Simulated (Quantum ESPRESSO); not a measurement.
# W: phonon dispersion

W, cubic, space group Im3̄m (No. 229), with a = 3.154 Å. The plot shows phonons computed with PBEsol in Quantum ESPRESSO from force constants that density-functional perturbation theory gave on 4 × 4 × 4 wavevectors (a plane-wave cutoff of 1007 eV and 12 × 12 × 12 k-points).

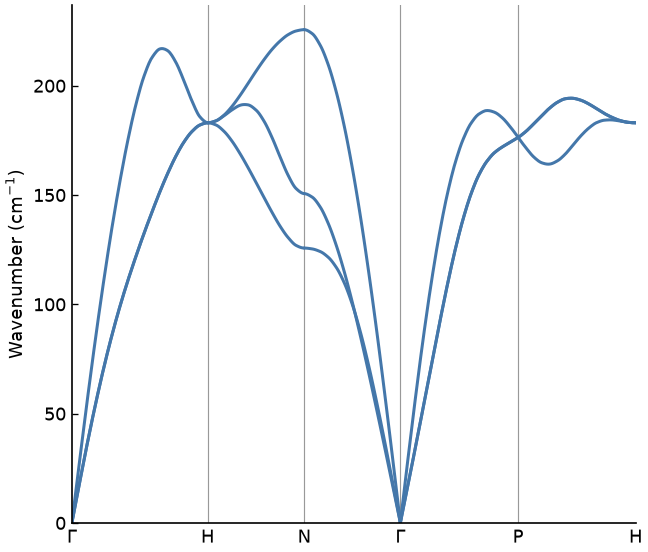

**Which of the acoustic branches coincide along a line from Γ?** Along Γ–H, for example, the two lowest branches coincide: they are the transverse acoustic pair, which reaches 183 cm⁻¹ at H.

**What do the slopes of the acoustic branches at Γ tell?** The slopes of the acoustic branches next to Γ give speeds of sound towards H of 3.1 km/s for the two transverse waves and 4.7 km/s for the longitudinal one.

**How many atoms does the primitive cell hold, judging by the number of branches?** One: there are 3 branches, three for each atom.

**What is the highest frequency on the path, in cm⁻¹ and in THz?** 226 cm⁻¹, which is 6.76 THz.

Measured cost of this study's runs, whether or not they are used above (PBEsol, W, 1 atom, cutoff 1006.8 eV), all on 8 MPI ranks of Arm Neoverse V2, shared host:

| program | run | k-mesh | q-mesh | wall time |
| --- | --- | --- | --- | --- |
| Quantum ESPRESSO's pw.x | SCF | 12×12×12 | – | 2.9 s |
| Quantum ESPRESSO's ph.x | phonons by linear response | 12×12×12 | 4×4×4 | 9.4 min |
| Quantum ESPRESSO's epw.x | Wannier functions and couplings on the coarse meshes | 8×8×8 | 4×4×4 | 5 min |

Each time is that of one step. Some steps read the files of earlier runs, which need not all be listed here.

[This study's Quantum ESPRESSO runs used version 7.5.]
